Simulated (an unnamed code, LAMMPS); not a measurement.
**Which site? K in place of Na in glassy 63SiO2-14B2O3-11Na2O-11CaO (mol %) (111 atoms)**

Aim: make K in place of Na at several sites of glassy 63SiO2-14B2O3-11Na2O-11CaO (mol %) (111 atoms), relax each, and compare their energies.

Method: Kohn-Sham DFT, LDA, PAW (set soft_2), plane waves, in the unnamed code.

### Step 1. The starting structure

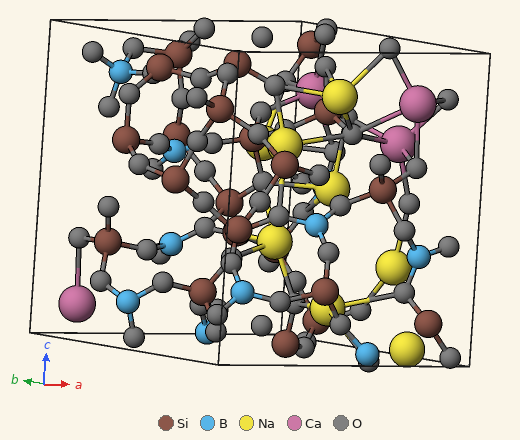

The cell as given, slightly off an axis (silicon brown, boron blue, sodium yellow, calcium pink, oxygen grey). Bonds to atoms that aren't drawn are left out. Some periodic images of atoms are drawn too.

The cell holds 111 atoms: 22 Si, 10 B, 8 Na, 4 Ca and 67 O. Its edges and angles: a = 11.336 Å, b = 11.336 Å, c = 11.336 Å, α = 90.0°, β = 90.0°, γ = 90.0°. 111 atoms (22 Si, 10 B, 8 Na, 4 Ca, 67 O) placed at random at 2.33 g/cm³, melted at 3000 K for 20 ps at fixed volume with the Buckingham and Coulomb pair potential of Guillot and Sator (Geochim. Cosmochim. Acta 71, 1249 (2007)) with the boron terms of Wang et al. (J. Non-Cryst. Solids 498, 294 (2018)). Quenched from 3000 K to 300 K at 1000 K/ps and fixed volume, held 10 ps at zero pressure.

What the set-up can't give: The quench rate of 1000 K/ps is orders of magnitude faster than experiment, which tends to freeze in extra defects. The starting topology of bonds comes from the classical model, and needn't be the one that DFT or experiment would give. The Brillouin zone is sampled at Γ only, in a cell whose shortest periodic width is 11 Å.

### Step 2. Single point at the start

A single point comes first, to see the forces before anything moves.

File input.yaml:

```yaml
crystal:
  lattice:
    - [11.33623, 0.0, 0.0]
    - [0.0, 11.33623, 0.0]
    - [0.0, 0.0, 11.33623]
  atoms:
    - { symbol: Si, position: [0.29787, 0.39749, 0.9222] }
    - { symbol: Si, position: [0.70859, 0.13182, 0.55015] }
    - { symbol: Si, position: [0.12987, 0.79305, 0.31316] }
    - { symbol: Si, position: [0.07361, 0.65885, 0.65193] }
    - { symbol: Si, position: [0.44435, 0.90336, 0.90175] }
    - { symbol: Si, position: [0.80082, 0.79489, 0.29341] }
    - { symbol: Si, position: [0.49877, 0.95551, 0.63717] }
    - { symbol: Si, position: [0.82864, 0.00475, 0.13563] }
    - { symbol: Si, position: [0.44405, 0.05058, 0.23152] }
    - { symbol: Si, position: [0.31126, 0.36128, 0.388] }
    - { symbol: Si, position: [0.55671, 0.63112, 0.66316] }
    - { symbol: Si, position: [0.95819, 0.88767, 0.93707] }
    - { symbol: Si, position: [0.12714, 0.24735, 0.79268] }
    - { symbol: Si, position: [0.05521, 0.01393, 0.43171] }
    - { symbol: Si, position: [0.87573, 0.65418, 0.07922] }
    - { symbol: Si, position: [0.1849, 0.65254, 0.88403] }
    - { symbol: Si, position: [0.68695, 0.41867, 0.77152] }
    - { symbol: Si, position: [0.31835, 0.52673, 0.18099] }
    - { symbol: Si, position: [0.6504, 0.51105, 0.01909] }
    - { symbol: Si, position: [0.23942, 0.03623, 0.63688] }
    - { symbol: Si, position: [0.08736, 0.40396, 0.55134] }
    - { symbol: Si, position: [0.57969, 0.76154, 0.44314] }
    - { symbol: B, position: [0.46157, 0.67877, 0.03657] }
    - { symbol: B, position: [0.21152, 0.89196, 0.84559] }
    - { symbol: B, position: [0.10019, 0.62766, 0.13787] }
    - { symbol: B, position: [0.51193, 0.20828, 0.428] }
    - { symbol: B, position: [0.21763, 0.18482, 0.21418] }
    - { symbol: B, position: [0.96954, 0.78131, 0.49253] }
    - { symbol: B, position: [0.31996, 0.72658, 0.61074] }
    - { symbol: B, position: [0.62043, 0.03909, 0.03362] }
    - { symbol: B, position: [0.38602, 0.7984, 0.30608] }
    - { symbol: B, position: [0.84626, 0.1015, 0.33965] }
    - { symbol: Na, position: [0.56421, 0.19984, 0.83917] }
    - { symbol: Na, position: [0.93806, 0.25092, 0.02882] }
    - { symbol: Na, position: [0.44648, 0.31535, 0.67215] }
    - { symbol: Na, position: [0.57744, 0.50812, 0.34474] }
    - { symbol: Na, position: [0.61377, 0.25492, 0.15815] }
    - { symbol: Na, position: [0.79648, 0.89485, 0.62146] }
    - { symbol: Na, position: [0.81247, 0.53467, 0.51244] }
    - { symbol: Na, position: [0.9883, 0.41747, 0.27403] }
    - { symbol: Ca, position: [0.16436, 0.97785, 0.0954] }
    - { symbol: Ca, position: [0.80531, 0.1051, 0.82737] }
    - { symbol: Ca, position: [0.90025, 0.31665, 0.67775] }
    - { symbol: Ca, position: [0.83474, 0.69351, 0.80941] }
    - { symbol: O, position: [0.83473, 0.12968, 0.62004] }
    - { symbol: O, position: [0.66088, 0.41338, 0.91396] }
    - { symbol: O, position: [0.99877, 0.2042, 0.83234] }
    - { symbol: O, position: [0.53212, 0.07493, 0.12454] }
    - { symbol: O, position: [0.31533, 0.43928, 0.06285] }
    - { symbol: O, position: [0.86935, 0.75264, 0.41303] }
    - { symbol: O, position: [0.6485, 0.71889, 0.73707] }
    - { symbol: O, position: [0.16147, 0.05082, 0.51674] }
    - { symbol: O, position: [0.31459, 0.11189, 0.19219] }
    - { symbol: O, position: [0.11755, 0.34321, 0.67991] }
    - { symbol: O, position: [0.97595, 0.90961, 0.49114] }
    - { symbol: O, position: [0.21566, 0.67096, 0.63801] }
    - { symbol: O, position: [0.76061, 0.07229, 0.42562] }
    - { symbol: O, position: [0.19133, 0.30527, 0.90062] }
    - { symbol: O, position: [0.66505, 0.80838, 0.33752] }
    - { symbol: O, position: [0.45855, 0.72262, 0.36695] }
    - { symbol: O, position: [0.12538, 0.93952, 0.31031] }
    - { symbol: O, position: [0.20486, 0.93343, 0.72969] }
    - { symbol: O, position: [0.8132, 0.12131, 0.22236] }
    - { symbol: O, position: [0.70045, 0.13507, 0.00122] }
    - { symbol: O, position: [0.07146, 0.74012, 0.1922] }
    - { symbol: O, position: [0.62078, 0.64705, 0.52162] }
    - { symbol: O, position: [0.98339, 0.56913, 0.12204] }
    - { symbol: O, position: [0.17914, 0.55543, 0.20762] }
    - { symbol: O, position: [0.1178, 0.17852, 0.1428] }
    - { symbol: O, position: [0.09815, 0.8977, 0.90775] }
    - { symbol: O, position: [0.26723, 0.76682, 0.29088] }
    - { symbol: O, position: [0.2108, 0.41173, 0.47894] }
    - { symbol: O, position: [0.55403, 0.99313, 0.93486] }
    - { symbol: O, position: [0.8666, 0.91247, 0.2413] }
    - { symbol: O, position: [0.03784, 0.5347, 0.5861] }
    - { symbol: O, position: [0.77945, 0.58368, 0.00028] }
    - { symbol: O, position: [0.69109, 0.28882, 0.71111] }
    - { symbol: O, position: [0.81379, 0.48428, 0.7455] }
    [... 27 atom lines left out ...]
    - { symbol: O, position: [0.55422, 0.86781, 0.5331] }
    - { symbol: O, position: [0.96364, 0.10292, 0.3725] }
    - { symbol: O, position: [0.08057, 0.73726, 0.43023] }
    - { symbol: O, position: [0.62639, 0.04599, 0.63879] }
    - { symbol: O, position: [0.30686, 0.96046, 0.91496] }
    - { symbol: O, position: [0.39606, 0.6365, 0.1283] }
kpoints:
  mp_grid: { grid: [1, 1, 1] }
hamiltonian:
  xc: lda
scf:
  occupations: { method: fixed }
output:
  forces: true
```

Run with:

```
dft run input.yaml --threads 4 --pin off --max-ram 8192MiB --backend cpu --events-out ev --progress --plain --runs-dir out
```

Numbers of over 12 decimals in the logs are rounded to 6 here.

Output:

```text
[...]
Pseudopotentials: kind: paw
Pseudopotential: Si, paw, valence charge 4, recommended cutoff 420 eV (normal), Si.paw
Pseudopotential: B, paw, valence charge 3, recommended cutoff 420 eV (normal), B.paw
Pseudopotential: Na, paw, valence charge 9, recommended cutoff 420 eV (normal), Na.paw
Pseudopotential: Ca, paw, valence charge 10, recommended cutoff 420 eV (normal), Ca.paw
Pseudopotential: O, paw, valence charge 6, recommended cutoff 420 eV (normal), O.paw
[... 3 lines on functional and potentials left out ...]
Crystal: 111 atoms, lattice volume = 1456.820 Å³
Basis set: ecut = 420 eV, 28425 PW (Γ)
Bands: 427, of which v1, the nominal top of the filled ones, is band 316 counted from 1 (315 counted from 0)
Symmetry: 1 space group operations
Space group: P1 (ITA 1), of the structure as read, at distance tolerance 1.1e-4 Å
k-points: 1
[... 16 lines on functional and potentials left out ...]
Initial density: superposition of atomic densities (neutral atoms: chi_scale 0, normalization atom), corrected by the library's trained network
Initial wavefunctions: pseudopotential atomic-orbital guess
[...]
SCF iter   1: F=—  HF=-71026.621704 eV  |F-HF|=—  |Δ(HF+E_count)|=         —  Δρ=1.34e-2  dr2=2.47e0  ethr=1.77e-3  ⟨swp⟩=5.0  Hψ=1427  notcnv=0  defer=109
preconditioner: auto → Resta (q_TF=auto, 2.374 Å⁻¹)  ε∞=3.0  [insulator: Δε(μ)=1.393 eV  Ē_g=16.891 eV  n_scr=340 (ndim 8)  ℏωp=24.0 eV  f_vac=0.165  ε∞_Penn≈3.0]
SCF iter   2: F=—  HF=-71025.926844 eV  |F-HF|=—  |Δ(HF+E_count)|=   6.95e-1  Δρ=4.16e-3  dr2=1.59e-1  ethr=3.91e-4  ⟨swp⟩=2.0  Hψ=641  notcnv=0  defer=109
SCF iter   3: F=—  HF=-71025.886618 eV  |F-HF|=—  |Δ(HF+E_count)|=   4.02e-2  Δρ=1.79e-3  dr2=5.26e-2  ethr=2.52e-5  ⟨swp⟩=3.0  Hψ=534  notcnv=0  defer=96
automatic band count: iteration 3 solves 414 bands in place of 427: the levels show a gap, and the empty bands left out lie too high to hold charge; the band table lists the bands solved (type scf.n_extra_bands for more)
SCF iter   4: F=—  HF=-71025.873360 eV  |F-HF|=—  |Δ(HF+E_count)|=   1.33e-2  Δρ=9.64e-4  dr2=1.29e-2  ethr=8.32e-6  ⟨swp⟩=3.0  Hψ=535  notcnv=0  defer=96
SCF iter   5: F=—  HF=-71025.870767 eV  |F-HF|=—  |Δ(HF+E_count)|=   2.59e-3  Δρ=2.41e-4  dr2=1.12e-3  ethr=2.04e-6  ⟨swp⟩=2.0  Hψ=635  notcnv=0  defer=96
[...]
SCF iter  10: F=—  HF=-71025.868264 eV  |F-HF|=—  |Δ(HF+E_count)|=   1.03e-7  Δρ=3.49e-6  dr2=2.45e-7  ethr=3.57e-10  ⟨swp⟩=3.0  Hψ=543  notcnv=0  defer=95
SCF iter  11: F=-71025.868265 eV  HF=-71025.868265 eV  |F-HF|=4.31e-9  |Δ(HF+E_count)|=   1.02e-7  Δρ=1.73e-6  dr2=5.12e-8  ethr=1.58e-11  ⟨swp⟩=5.0  Hψ=1254  notcnv=0
SCF 1 converged in 11 iterations: F = -71025.868265 eV  dr2 = 5.12e-8
[...]
SCF converged after 11 iterations
Free energy (F): -71025.868265 eV
Harris-Foulkes:  -71025.868265 eV  (|F-HF|=4.31e-9)
Internal energy: -71025.868265 eV  (E = F + TS)
E sigma→0 (E₀):  -71025.868265 eV
Fermi energy:    5.001340 eV
--- Per-component energies (eV) ---
[...]
Σ components = -71025.868265   (vs F -71025.868265, Δ=0.00e0)
--- Forces (eV/Å), atoms counted from 1 ---
  atom   1  Si     1.66824380     2.79389960    -0.01230484
  atom   2  Si     1.75909032    -1.87328833     0.40966175
  atom   3  Si     1.13697856    -0.14935470    -0.79462257
  atom   4  Si     3.51342273    -2.08918687     1.32097960
[...]
atom 111  O     -0.27195750     0.35043967     1.15392803
  max |Σ_I F_I| component: 1.67e-4 eV/Å
```

Run time: 16 s. Hardware: 4 threads of Arm Neoverse V2, shared host; peak memory 1.5 GiB.

Reading the cycles: dr2 is the Hartree energy of the density residual (eV), the measure of convergence; HF is the Harris–Foulkes estimate of the energy, which meets the free energy F at convergence.

The r.m.s. force at the start is 1.1 eV/Å.

### Step 3. Relaxation

With the cell held, the atoms are moved downhill towards a nearby minimum.

File input.yaml:

```yaml
crystal:
  lattice:
    - [11.33623, 0.0, 0.0]
    - [0.0, 11.33623, 0.0]
    - [0.0, 0.0, 11.33623]
  atoms:
    [... the 111 atom lines of step 2 ...]
kpoints:
  mp_grid: { grid: [1, 1, 1] }
hamiltonian:
  xc: lda
scf:
  occupations: { method: fixed }
output:
  forces: true
relax:
  f_tol: 0.05
  max_steps: 120
```

Output:

```text
[...]
Crystal: 111 atoms, lattice volume = 1456.820 Å³
Basis set: ecut = 420 eV, 28425 PW (Γ)
Bands: 427, of which v1, the nominal top of the filled ones, is band 316 counted from 1 (315 counted from 0)
Symmetry: 1 space group operations
[...]
k-points: 1
[...]
SCF iter   1: F=—  HF=-71026.621704 eV  |F-HF|=—  |Δ(HF+E_count)|=         —  Δρ=1.34e-2  dr2=2.47e0  ethr=1.77e-3  ⟨swp⟩=5.0  Hψ=1427  notcnv=0  defer=109
[...]
SCF iter   7: F=-71025.868243 eV  HF=-71025.868258 eV  |F-HF|=1.50e-5  |Δ(HF+E_count)|=   5.81e-6  Δρ=5.64e-5  dr2=4.88e-5  ethr=9.89e-9  ⟨swp⟩=3.0  Hψ=1289  notcnv=0
SCF 1 converged in 7 iterations: F = -71025.868243 eV  dr2 = 4.88e-5
[...]
relax step   1: F+E_penalty+E_count = -71025.86824299 eV  Δ(F+E_penalty+E_count) = +0.000e0 eV  max|allowed force component| = 3.832e0 eV/Å  Δτ_max = 0.0000 Å  (7 SCF iters, dr2 threshold 6.25e-5 eV, accepted)
[... from here on, the SCF cycles and remarks between the steps are left out ...]
relax step   2: F+E_penalty+E_count = -71030.53445548 eV  Δ(F+E_penalty+E_count) = -4.666e0 eV  max|allowed force component| = 2.530e0 eV/Å  Δτ_max = 0.1991 Å  (7 SCF iters, dr2 threshold 1.00e-4 eV, accepted)
relax step   3: F+E_penalty+E_count = -71033.56961116 eV  Δ(F+E_penalty+E_count) = -3.035e0 eV  max|allowed force component| = 9.594e-1 eV/Å  Δτ_max = 0.1984 Å  (7 SCF iters, dr2 threshold 1.00e-4 eV, accepted)
relax step   4: F+E_penalty+E_count = -71034.70094785 eV  Δ(F+E_penalty+E_count) = -1.131e0 eV  max|allowed force component| = 1.053e0 eV/Å  Δτ_max = 0.1994 Å  (7 SCF iters, dr2 threshold 1.00e-4 eV, accepted)
relax step   5: F+E_penalty+E_count = -71035.48379548 eV  Δ(F+E_penalty+E_count) = -7.828e-1 eV  max|allowed force component| = 1.184e0 eV/Å  Δτ_max = 0.1943 Å  (7 SCF iters, dr2 threshold 1.00e-4 eV, accepted)
relax step   6: F+E_penalty+E_count = -71036.18943157 eV  Δ(F+E_penalty+E_count) = -7.056e-1 eV  max|allowed force component| = 7.137e-1 eV/Å  Δτ_max = 0.1949 Å  (7 SCF iters, dr2 threshold 1.00e-4 eV, accepted)
relax step   7: F+E_penalty+E_count = -71036.50560259 eV  Δ(F+E_penalty+E_count) = -3.162e-1 eV  max|allowed force component| = 1.204e0 eV/Å  Δτ_max = 0.1961 Å  (7 SCF iters, dr2 threshold 1.00e-4 eV, accepted)
relax step   8: F+E_penalty+E_count = -71036.83415010 eV  Δ(F+E_penalty+E_count) = -3.285e-1 eV  max|allowed force component| = 4.142e-1 eV/Å  Δτ_max = 0.2000 Å  (7 SCF iters, dr2 threshold 1.00e-4 eV, accepted)
relax step   9: F+E_penalty+E_count = -71036.99578991 eV  Δ(F+E_penalty+E_count) = -1.616e-1 eV  max|allowed force component| = 3.658e-1 eV/Å  Δτ_max = 0.1435 Å  (7 SCF iters, dr2 threshold 2.03e-5 eV, accepted)
relax step  10: F+E_penalty+E_count = -71037.08912766 eV  Δ(F+E_penalty+E_count) = -9.334e-2 eV  max|allowed force component| = 3.388e-1 eV/Å  Δτ_max = 0.1209 Å  (7 SCF iters, dr2 threshold 1.58e-5 eV, accepted)
relax step  11: F+E_penalty+E_count = -71037.22780600 eV  Δ(F+E_penalty+E_count) = -1.387e-1 eV  max|allowed force component| = 1.911e-1 eV/Å  Δτ_max = 0.2000 Å  (6 SCF iters, dr2 threshold 8.95e-5 eV, accepted)
relax step  12: F+E_penalty+E_count = -71037.30914633 eV  Δ(F+E_penalty+E_count) = -8.134e-2 eV  max|allowed force component| = 3.377e-1 eV/Å  Δτ_max = 0.1947 Å  (7 SCF iters, dr2 threshold 1.16e-5 eV, accepted)
relax step  13: F+E_penalty+E_count = -71037.35040133 eV  Δ(F+E_penalty+E_count) = -4.125e-2 eV  max|allowed force component| = 1.811e-1 eV/Å  Δτ_max = 0.1942 Å  (6 SCF iters, dr2 threshold 3.63e-5 eV, accepted)
relax step  14: F+E_penalty+E_count = -71037.38849539 eV  Δ(F+E_penalty+E_count) = -3.809e-2 eV  max|allowed force component| = 1.861e-1 eV/Å  Δτ_max = 0.1961 Å  (7 SCF iters, dr2 threshold 9.43e-6 eV, accepted)
relax step  15: F+E_penalty+E_count = -71037.42919071 eV  Δ(F+E_penalty+E_count) = -4.070e-2 eV  max|allowed force component| = 1.676e-1 eV/Å  Δτ_max = 0.1952 Å  (7 SCF iters, dr2 threshold 9.96e-6 eV, accepted)
relax step  16: F+E_penalty+E_count = -71037.46980461 eV  Δ(F+E_penalty+E_count) = -4.061e-2 eV  max|allowed force component| = 1.855e-1 eV/Å  Δτ_max = 0.1951 Å  (6 SCF iters, dr2 threshold 2.28e-5 eV, accepted)
relax step  17: F+E_penalty+E_count = -71037.49559147 eV  Δ(F+E_penalty+E_count) = -2.579e-2 eV  max|allowed force component| = 2.328e-1 eV/Å  Δτ_max = 0.1951 Å  (6 SCF iters, dr2 threshold 2.79e-5 eV, accepted)
relax step  18: F+E_penalty+E_count = -71037.47950619 eV  Δ(F+E_penalty+E_count) = +1.609e-2 eV  max|allowed force component| = 4.545e-1 eV/Å  Δτ_max = 0.2000 Å  (7 SCF iters, dr2 threshold 5.42e-5 eV, rejected (line search))
relax step  19: F+E_penalty+E_count = -71037.53992444 eV  Δ(F+E_penalty+E_count) = -4.433e-2 eV  max|allowed force component| = 1.502e-1 eV/Å  Δτ_max = 0.0975 Å  (10 SCF iters, accepted)
relax step  20: F+E_penalty+E_count = -71037.57244268 eV  Δ(F+E_penalty+E_count) = -3.252e-2 eV  max|allowed force component| = 1.377e-1 eV/Å  Δτ_max = 0.1000 Å  (7 SCF iters, dr2 threshold 9.39e-6 eV, accepted)
relax step  21: F+E_penalty+E_count = -71037.57926886 eV  Δ(F+E_penalty+E_count) = -6.826e-3 eV  max|allowed force component| = 1.502e-1 eV/Å  Δτ_max = 0.0696 Å  (7 SCF iters, dr2 threshold 7.89e-6 eV, accepted)
relax step  22: F+E_penalty+E_count = -71037.33746056 eV  Δ(F+E_penalty+E_count) = +2.418e-1 eV  max|allowed force component| = 8.902e-1 eV/Å  Δτ_max = 0.2000 Å  (7 SCF iters, dr2 threshold 1.90e-5 eV, rejected (line search))
relax step  23: F+E_penalty+E_count = -71037.59845749 eV  Δ(F+E_penalty+E_count) = -1.919e-2 eV  max|allowed force component| = 7.826e-2 eV/Å  Δτ_max = 0.1000 Å  (10 SCF iters, accepted)
relax step  24: F+E_penalty+E_count = -71037.59231580 eV  Δ(F+E_penalty+E_count) = +6.142e-3 eV  max|allowed force component| = 2.171e-1 eV/Å  Δτ_max = 0.0628 Å  (9 SCF iters, rejected (line search))
relax step  25: F+E_penalty+E_count = -71037.60585118 eV  Δ(F+E_penalty+E_count) = -7.394e-3 eV  max|allowed force component| = 4.139e-2 eV/Å  Δτ_max = 0.0299 Å  (9 SCF iters, accepted)
SCF converged after 9 iterations
Free energy (F): -71037.605851 eV
[...]
Internal energy: -71037.605851 eV  (E = F + TS)
E sigma→0 (E₀):  -71037.605851 eV
Fermi energy:    3.204179 eV
[...]
Σ components = -71037.605851   (vs F -71037.605851, Δ=0.00e0)
--- Forces (eV/Å), atoms counted from 1 ---
  atom   1  Si    -0.01999650     0.01210433    -0.00218302
  atom   2  Si    -0.03375003    -0.00444593    -0.01184925
  atom   3  Si    -0.00670523     0.01881453     0.00165838
  atom   4  Si     0.00855849     0.00449089    -0.00186268
[...]
atom 111  O      0.00853347     0.00117632    -0.00242710
  max |Σ_I F_I| component: 1.22e-4 eV/Å
--- Relaxed structure (25 steps of the walk, 22 accepted, 0 SCFs on fresh bases) ---
  F+E_penalty+E_count = -71037.60585118 eV   max|allowed force component| = 4.139e-2 eV/Å
  atoms:
    - { symbol: Si, position: [0.280711, 0.400705, 0.907665] }
    - { symbol: Si, position: [0.668932, 0.109535, 0.545960] }
    - { symbol: Si, position: [0.159386, 0.819882, 0.303225] }
    - { symbol: Si, position: [0.097265, 0.646107, 0.635466] }
[...]
- { symbol: O, position: [0.404084, 0.613250, 0.112744] }
```

Elapsed: 4.7 min, on 4 threads; peak memory 1.5 GiB.

The relaxation converged after 25 steps, 11.7 eV below its start, with a largest force component of 0.041 eV/Å.

[end of part 1 of 3]

[Logs are printed without paths, hosts, clocks, repeated set-up lines and the standing remarks that a program may print on its own settings, such as how far it seeks lower states.]

[Hosts, paths, dates, database ids (printed as entryN), source tags and the programs' standing remarks are cut or masked in the printed files.]
